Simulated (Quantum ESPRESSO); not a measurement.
# The (110) face of fcc Sr (8-atom slab): surface electronic structure, part 3 of 7

Wanted: the bands by layer, the work function or ionisation potential, and valence spectra of the (110) face of fcc Sr (8-atom slab).

Quantum ESPRESSO 7.5; DFT, PBEsol, plane waves, ultrasoft GBRV pseudopotentials, scalar-relativistic.

So far, gap on the k-mesh (eV): step 2 (the crystal that the slab is cut from) 0.0538.

### Step 4. Self-consistent run

The self-consistent run comes first.

Contents of scf.in:

```
&control
  calculation = 'scf'
  prefix = 'pes'
  outdir = './tmp'
  pseudo_dir = './pp'
  tprnfor = .true.
/
&system
  ibrav = 0
  nat = 8
  ntyp = 1
  ecutwfc = 40.0
  ecutrho = 200.0
  occupations = 'smearing'
  nbnd = 65
  smearing = 'fd'
  degauss = 0.00367
/
&electrons
  conv_thr = 4.8e-08
  mixing_beta = 0.3
  electron_maxstep = 120
  mixing_mode = 'local-TF'
/
ATOMIC_SPECIES
Sr 87.6200 sr_pbesol_v1.uspp.F.UPF
CELL_PARAMETERS angstrom
 6.084700210 0.000000000 0.000000000
 0.000000000 4.302534110 0.000000000
 0.000000000 0.000000000 28.058864850
ATOMIC_POSITIONS crystal
Sr 1.000000000 0.000000000 0.761955500
Sr 0.500000000 0.500000000 0.689355220
Sr 1.000000000 0.000000000 0.616519640
Sr 0.500000000 0.500000000 0.538334880
Sr 1.000000000 0.000000000 0.461665120
Sr 0.500000000 0.500000000 0.383480360
Sr 1.000000000 0.000000000 0.310644780
Sr 0.500000000 0.500000000 0.238044500
K_POINTS automatic
6 10 1 0 0 0
```

The run is started by

```console
$ OMP_NUM_THREADS=1 mpirun -n 4 pw.x -nk 4 -in scf.in > scf.out
```

What it wrote:

```text
[banner, memory and clock lines left out]
Program PWSCF v.7.5 starts

          URL

     Message from routine setup:
     using ibrav=0 with symmetry is DISCOURAGED, use correct ibrav instead

     G-vector sticks info

     bravais-lattice index     =            0
     lattice parameter (alat)  =      11.4984  a.u.
     unit-cell volume          =    4957.1288 (a.u.)^3
     number of atoms/cell      =            8
     number of atomic types    =            1
     number of electrons       =        80.00
     number of Kohn-Sham states=           65
     kinetic-energy cutoff     =      40.0000  Ry
     charge density cutoff     =     200.0000  Ry
     scf convergence threshold =      4.8E-08
     mixing beta               =       0.3000
     number of iterations used =            8  local-TF  mixing
     Exchange-correlation= SLA  PW   PSX  PSC
                           (   1   4  10   8   0   0   0)

     celldm(1)=  11.498417  celldm(2)=   0.000000  celldm(3)=   0.000000
     celldm(4)=   0.000000  celldm(5)=   0.000000  celldm(6)=   0.000000

     crystal axes: (cart. coord. in units of alat)
               a(1) = (   1.000000   0.000000   0.000000 )
               a(2) = (   0.000000   0.707107   0.000000 )
               a(3) = (   0.000000   0.000000   4.611380 )

     reciprocal axes: (cart. coord. in units 2 pi/alat)
               b(1) = (  1.000000  0.000000  0.000000 )
               b(2) = (  0.000000  1.414213  0.000000 )
               b(3) = (  0.000000  0.000000  0.216855 )

     PseudoPot. # 1 for Sr read from file:
     ./pp/sr_pbesol_v1.uspp.F.UPF
     Pseudo is Ultrasoft + core correction, Zval = 10.0
     Generated by new atomic code, or converted to UPF format
     Using radial grid of  883 points,  6 beta functions with:
                l(1) =   0
                l(2) =   0
                l(3) =   1
                l(4) =   1
                l(5) =   2
                l(6) =   2
     Q(r) pseudized with  6 coefficients,  rinner =    1.400   1.400   1.400
                                                       1.400   1.400

     atomic species   valence    mass     pseudopotential
     Sr               10.00    87.62000     Sr( 1.00)

      8 Sym. Ops., with inversion, found ( 4 have fractional translation)

   Cartesian axes

     site n.     atom                  positions (alat units)
         1        Sr     tau(   1) = (   1.0000000   0.0000000   3.5136664  )
         2        Sr     tau(   2) = (   0.5000000   0.3535535   3.1788789  )
         3        Sr     tau(   3) = (   1.0000000   0.0000000   2.8430063  )
         4        Sr     tau(   4) = (   0.5000000   0.3535535   2.4824667  )
         5        Sr     tau(   5) = (   1.0000000   0.0000000   2.1289133  )
         6        Sr     tau(   6) = (   0.5000000   0.3535535   1.7683737  )
         7        Sr     tau(   7) = (   1.0000000   0.0000000   1.4325011  )
         8        Sr     tau(   8) = (   0.5000000   0.3535535   1.0977136  )

     number of k points=    24  Fermi-Dirac smearing, width (Ry)=  0.0037
                       cart. coord. in units 2pi/alat
        k(    1) = (   0.0000000   0.0000000   0.0000000), wk =   0.0333333
        k(    2) = (   0.0000000   0.1414213   0.0000000), wk =   0.0666667
        k(    3) = (   0.0000000   0.2828426   0.0000000), wk =   0.0666667
        k(    4) = (   0.0000000   0.4242639   0.0000000), wk =   0.0666667
        k(    5) = (   0.0000000   0.5656853   0.0000000), wk =   0.0666667
        k(    6) = (   0.0000000  -0.7071066   0.0000000), wk =   0.0333333
        k(    7) = (   0.1666667   0.0000000   0.0000000), wk =   0.0666667
        k(    8) = (   0.1666667   0.1414213   0.0000000), wk =   0.1333333
        k(    9) = (   0.1666667   0.2828426   0.0000000), wk =   0.1333333
        k(   10) = (   0.1666667   0.4242639   0.0000000), wk =   0.1333333
        k(   11) = (   0.1666667   0.5656853   0.0000000), wk =   0.1333333
        k(   12) = (   0.1666667  -0.7071066   0.0000000), wk =   0.0666667
        k(   13) = (   0.3333333   0.0000000   0.0000000), wk =   0.0666667
        k(   14) = (   0.3333333   0.1414213   0.0000000), wk =   0.1333333
        k(   15) = (   0.3333333   0.2828426   0.0000000), wk =   0.1333333
        k(   16) = (   0.3333333   0.4242639   0.0000000), wk =   0.1333333
        k(   17) = (   0.3333333   0.5656853   0.0000000), wk =   0.1333333
        k(   18) = (   0.3333333  -0.7071066   0.0000000), wk =   0.0666667
        k(   19) = (  -0.5000000   0.0000000   0.0000000), wk =   0.0333333
        k(   20) = (  -0.5000000   0.1414213   0.0000000), wk =   0.0666667
        k(   21) = (  -0.5000000   0.2828426   0.0000000), wk =   0.0666667
        k(   22) = (  -0.5000000   0.4242639   0.0000000), wk =   0.0666667
        k(   23) = (  -0.5000000   0.5656853   0.0000000), wk =   0.0666667
        k(   24) = (  -0.5000000  -0.7071066   0.0000000), wk =   0.0333333

     Dense  grid:   236741 G-vectors     FFT dimensions: (  54,  40, 240)

     Smooth grid:   169511 G-vectors     FFT dimensions: (  48,  36, 216)

     Check: negative core charge=   -0.000001

     Initial potential from superposition of free atoms

     starting charge      79.7539, renormalised to      80.0000

     negative rho (up, down):  4.983E-01 0.000E+00
     Starting wfcs are  104 randomized atomic wfcs

     per-process dynamical memory:   314.8 Mb

     Self-consistent Calculation

     iteration #  1     ecut=    40.00 Ry     beta= 0.30
     Davidson diagonalization with overlap
     ethr =  1.00E-02,  avg # of iterations =  2.0

     negative rho (up, down):  4.993E-01 0.000E+00

     total energy              =    -560.44714292 Ry
     estimated scf accuracy    <       1.10851430 Ry

     iteration #  2     ecut=    40.00 Ry     beta= 0.30
     Davidson diagonalization with overlap
     ethr =  1.39E-03,  avg # of iterations =  1.0

     negative rho (up, down):  5.044E-01 0.000E+00

     total energy              =    -560.32035092 Ry
     estimated scf accuracy    <       0.72771034 Ry

     iteration #  3     ecut=    40.00 Ry     beta= 0.30
     Davidson diagonalization with overlap
     ethr =  9.10E-04,  avg # of iterations =  1.0

     negative rho (up, down):  5.087E-01 0.000E+00

     total energy              =    -560.36514495 Ry
     estimated scf accuracy    <       0.04143105 Ry

     iteration #  4     ecut=    40.00 Ry     beta= 0.30
     Davidson diagonalization with overlap
     ethr =  5.18E-05,  avg # of iterations =  7.4

     negative rho (up, down):  5.153E-01 0.000E+00

     total energy              =    -560.35846555 Ry
[...]
Davidson diagonalization with overlap
     ethr =  6.07E-06,  avg # of iterations =  1.4

     negative rho (up, down):  5.185E-01 0.000E+00

     total energy              =    -560.36312202 Ry
     estimated scf accuracy    <       0.00724951 Ry

     iteration #  8     ecut=    40.00 Ry     beta= 0.30
     Davidson diagonalization with overlap
     ethr =  6.07E-06,  avg # of iterations =  3.0

     negative rho (up, down):  5.179E-01 0.000E+00

     total energy              =    -560.36326754 Ry
     estimated scf accuracy    <       0.00214101 Ry

     iteration #  9     ecut=    40.00 Ry     beta= 0.30
     Davidson diagonalization with overlap
     ethr =  2.68E-06,  avg # of iterations =  2.0

     negative rho (up, down):  5.175E-01 0.000E+00

     total energy              =    -560.36329280 Ry
     estimated scf accuracy    <       0.00079237 Ry

     iteration # 10     ecut=    40.00 Ry     beta= 0.30
     Davidson diagonalization with overlap
     ethr =  9.90E-07,  avg # of iterations =  4.6

     negative rho (up, down):  5.176E-01 0.000E+00

     total energy              =    -560.36337032 Ry
     estimated scf accuracy    <       0.00002232 Ry

     iteration # 11     ecut=    40.00 Ry     beta= 0.30
     Davidson diagonalization with overlap
     ethr =  2.79E-08,  avg # of iterations =  4.1

     negative rho (up, down):  5.180E-01 0.000E+00

     total energy              =    -560.36338398 Ry
     estimated scf accuracy    <       0.00005160 Ry

     iteration # 12     ecut=    40.00 Ry     beta= 0.30
     Davidson diagonalization with overlap
     ethr =  2.79E-08,  avg # of iterations =  4.1

     negative rho (up, down):  5.180E-01 0.000E+00

     total energy              =    -560.36339056 Ry
     estimated scf accuracy    <       0.00000141 Ry

     iteration # 13     ecut=    40.00 Ry     beta= 0.30
     Davidson diagonalization with overlap
     ethr =  1.76E-09,  avg # of iterations =  4.1

     negative rho (up, down):  5.179E-01 0.000E+00

     total energy              =    -560.36339090 Ry
     estimated scf accuracy    <       0.00000158 Ry

     iteration # 14     ecut=    40.00 Ry     beta= 0.30
     Davidson diagonalization with overlap
     ethr =  1.76E-09,  avg # of iterations =  1.9

     negative rho (up, down):  5.179E-01 0.000E+00

     End of self-consistent calculation

          k = 0.0000 0.0000 0.0000 ( 21197 PWs)   bands (ev):

   -35.0888 -35.0888 -34.5117 -34.5033 -34.4591 -34.4591 -34.4338 -34.4336
   -17.1064 -17.1064 -17.0686 -17.0686 -16.9874 -16.9874 -16.5649 -16.5408
   -16.5217 -16.5083 -16.4864 -16.4775 -16.4758 -16.4684 -16.4521 -16.4360
   -16.4295 -16.4048 -16.4024 -16.4013 -16.3836 -16.3799 -16.3647 -16.3645
    -1.4429  -1.1177  -0.5433   0.1930   0.9675   1.5431   1.7233   1.8295
     2.2358   2.2784   2.4497   2.8007   2.8405   2.9107   2.9124   2.9850
     3.0283   3.0768   3.2586   3.5024   3.7314   4.0601   4.1090   4.3591
     4.3909   4.4095   4.4528   4.4533   4.4946   4.6399   4.7823   4.8228
     4.8240

          k = 0.0000 0.1414 0.0000 ( 21187 PWs)   bands (ev):

   -35.0884 -35.0884 -34.5111 -34.5031 -34.4586 -34.4586 -34.4335 -34.4333
   -17.1056 -17.1056 -17.0674 -17.0674 -16.9964 -16.9964 -16.5606 -16.5408
   -16.5232 -16.5052 -16.4887 -16.4753 -16.4744 -16.4720 -16.4525 -16.4464
   -16.4315 -16.4138 -16.4055 -16.4019 -16.3856 -16.3824 -16.3744 -16.3733
    -1.3383  -1.0151  -0.4459   0.2828   1.0499   1.6362   1.7915   1.9034
     2.2976   2.3220   2.4852   2.7583   2.8003   2.8646   2.9271   2.9437
     3.0582   3.1122   3.1929   3.4900   3.6203   3.8934   4.0621   4.1202
     4.4618   4.4810   4.4854   4.5180   4.5964   4.5967   4.7228   4.8861
     4.9081

          k = 0.0000 0.2828 0.0000 ( 21182 PWs)   bands (ev):

[...]
4.8828

          k = 0.0000 0.4243 0.0000 ( 21220 PWs)   bands (ev):

[...]
5.0207

          k = 0.0000 0.5657 0.0000 ( 21220 PWs)   bands (ev):

[...]
5.2088

          k = 0.0000-0.7071 0.0000 ( 21264 PWs)   bands (ev):

[...]
5.7587

          k = 0.1667 0.0000 0.0000 ( 21169 PWs)   bands (ev):

[...]
4.7857

          k = 0.1667 0.1414 0.0000 ( 21157 PWs)   bands (ev):

[...]
4.8233

          k = 0.1667 0.2828 0.0000 ( 21189 PWs)   bands (ev):

[...]
4.8958

          k = 0.1667 0.4243 0.0000 ( 21220 PWs)   bands (ev):

[...]
5.1091

          k = 0.1667 0.5657 0.0000 ( 21208 PWs)   bands (ev):

[...]
5.3798

          k = 0.1667-0.7071 0.0000 ( 21224 PWs)   bands (ev):

[...]
5.4993

          k = 0.3333 0.0000 0.0000 ( 21183 PWs)   bands (ev):

[...]
4.7540

          k = 0.3333 0.1414 0.0000 ( 21148 PWs)   bands (ev):

[...]
4.8186

          k = 0.3333 0.2828 0.0000 ( 21153 PWs)   bands (ev):

[...]
4.9193

          k = 0.3333 0.4243 0.0000 ( 21167 PWs)   bands (ev):

[...]
5.0051

          k = 0.3333 0.5657 0.0000 ( 21178 PWs)   bands (ev):

[...]
5.0051

          k = 0.3333-0.7071 0.0000 ( 21202 PWs)   bands (ev):

[...]
4.9760

          k =-0.5000 0.0000 0.0000 ( 21176 PWs)   bands (ev):

[...]
4.7130

          k =-0.5000 0.1414 0.0000 ( 21156 PWs)   bands (ev):

[...]
4.7865

          k =-0.5000 0.2828 0.0000 ( 21106 PWs)   bands (ev):

[...]
4.9313

          k =-0.5000 0.4243 0.0000 ( 21132 PWs)   bands (ev):

[...]
4.8941

          k =-0.5000 0.5657 0.0000 ( 21194 PWs)   bands (ev):

[...]
4.8300

          k =-0.5000-0.7071 0.0000 ( 21228 PWs)   bands (ev):

   -35.0847 -35.0847 -34.5031 -34.5031 -34.4540 -34.4540 -34.4307 -34.4307
   -17.0969 -17.0969 -17.0818 -17.0818 -17.0600 -17.0600 -16.5760 -16.5760
   -16.5218 -16.5218 -16.5202 -16.5202 -16.4982 -16.4982 -16.4631 -16.4631
   -16.4624 -16.4624 -16.4181 -16.4181 -16.4066 -16.4066 -16.3965 -16.3965
     1.0556   1.0556   1.4021   1.4021   1.9882   1.9882   2.0207   2.0207
     2.0958   2.0958   2.1142   2.1142   2.4453   2.4453   2.5769   2.5769
     2.8644   2.8644   3.0961   3.0961   3.5075   3.5075   3.9617   3.9617
     3.9906   3.9907   4.2435   4.2435   4.3238   4.3239   4.4440   4.4440
     4.6653

     the Fermi energy is     2.0803 ev

!    total energy              =    -560.36339098 Ry
     estimated scf accuracy    <       0.00000004 Ry
     smearing contrib. (-TS)   =      -0.00731134 Ry
     internal energy E=F+TS    =    -560.35607964 Ry

     The total energy is F=E-TS. E is the sum of the following terms:
     one-electron contribution =   -1420.22801196 Ry
     hartree contribution      =     708.57836047 Ry
     xc contribution           =    -143.79397666 Ry
     ewald contribution        =     295.08754851 Ry

     convergence has been achieved in  14 iterations

     negative rho (up, down):  5.179E-01 0.000E+00

     Forces acting on atoms (cartesian axes, Ry/au):

     atom    1 type  1   force =     0.00000000    0.00000000   -0.00035679
     atom    2 type  1   force =     0.00000000    0.00000000   -0.00152037
     atom    3 type  1   force =     0.00000000    0.00000000   -0.00377469
     atom    4 type  1   force =     0.00000000    0.00000000   -0.00068299
     atom    5 type  1   force =     0.00000000    0.00000000    0.00068299
     atom    6 type  1   force =     0.00000000    0.00000000    0.00377469
     atom    7 type  1   force =     0.00000000    0.00000000    0.00152037
     atom    8 type  1   force =     0.00000000    0.00000000    0.00035679

     Total force =     0.005857     Total SCF correction =     0.000378

     XML data file, charge density, pseudopotentials, collected wavefunctions

                                        0.00s GPU  (     408 calls)
```

The job ended after 5 min (4 MPI ranks of Arm Neoverse V1, shared host; 20 min of CPU time).

Numbers from this step:

```yaml
free_energy: -7624.1323 eV
fermi_energy: 2.080 eV
```

### Step 5. Planar potential and vacuum level

pp.x writes the bare plus Hartree potential and average.x takes its planar mean, whose flat part in the vacuum is the vacuum level.

Contents of pp.in:

```
&inputpp
  prefix = 'pes'
  outdir = './tmp'
  filplot = 'v.dat'
  plot_num = 11
/
```

Contents of average.in:

```
1
v.dat
1.0
400
3
3.779
```

The run is started by

```console
$ OMP_NUM_THREADS=1 pp.x -in pp.in > pp.out
$ OMP_NUM_THREADS=1 average.x < average.in > average.out
```

What it wrote:

```text
[banner, memory and clock lines left out]
Program POST-PROC v.7.5 starts

          URL

     ./tmp/pes.save/

     IMPORTANT: XC functional enforced from input :
     Exchange-correlation= PBESOL
                           (   1   4  10   8   0   0   0)
     Any further DFT definition will be discarded
     Please, verify this is what you really want

     G-vector sticks info

     Check: negative core charge=   -0.000001

     negative rho (up, down):  5.179E-01 0.000E+00

     Calling punch_plot, plot_num =  11
     Writing data to file  v.dat
     Message from routine chdens:
     namelist plot not found or invalid, exiting
```

Wall time 2.9 s (1 MPI rank).

Numbers from this step:

```yaml
work_function_upper_face: 2.603 eV
work_function_lower_face: 2.603 eV
```

The planar mean, electrostatic potential oscillates, so the rows of the table below give means over windows of 2.1 Å about each position, cut where the curve ends. Its maxima inside the range that stand out by 2 % of the span (Å: eV): 7.7: -1.27, 9.8: -1.10, 11.9: -0.592, 14.0: -0.790, 16.2: -0.592, 18.3: -1.10, 20.3: -1.27. Its minima: 6.7: -8.34, 8.7: -8.02, 10.7: -8.05, 13.0: -8.02, 15.1: -8.02, 17.3: -8.05, 19.4: -8.02, 21.4: -8.34.

From the Fermi level. Planar mean, electrostatic potential against z; means over each step:

```tsv
z (Å)	planar mean, electrostatic potential (eV)
1.05	2.60
3.15	2.55
5.25	0.601
7.35	-4.46
9.45	-4.25
11.55	-3.70
13.65	-3.90
15.75	-3.76
17.85	-4.19
19.95	-4.33
22.05	-2.83
24.15	2.40
26.25	2.60
```

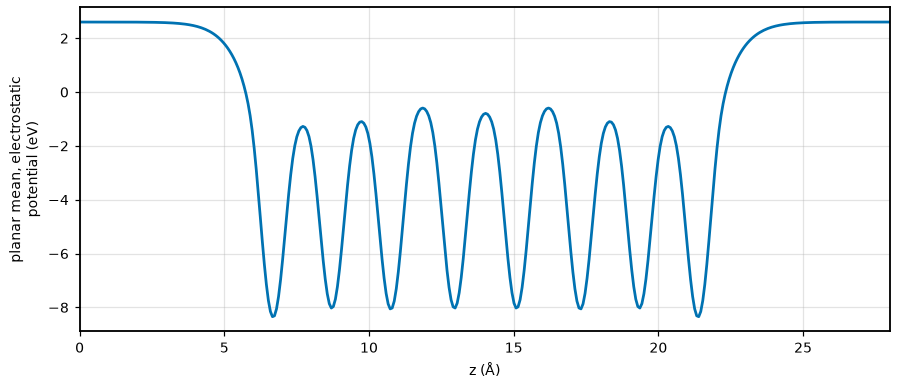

Planar mean, electrostatic potential against z.

(Continued in part 4 of 7.)

[Logs are printed without paths, hosts, clocks, repeated set-up lines and the standing remarks that a program may print on its own settings, such as how far it seeks lower states.]

[Hosts, paths, dates, database ids (printed as entryN), source tags and the programs' standing remarks are cut or masked in the printed files.]

[Maps of the electrostatic potential energy from the unnamed code leave out the sawtooth potential of an applied field or a dipole correction, so their vacuum need not be flat; work functions include it.]
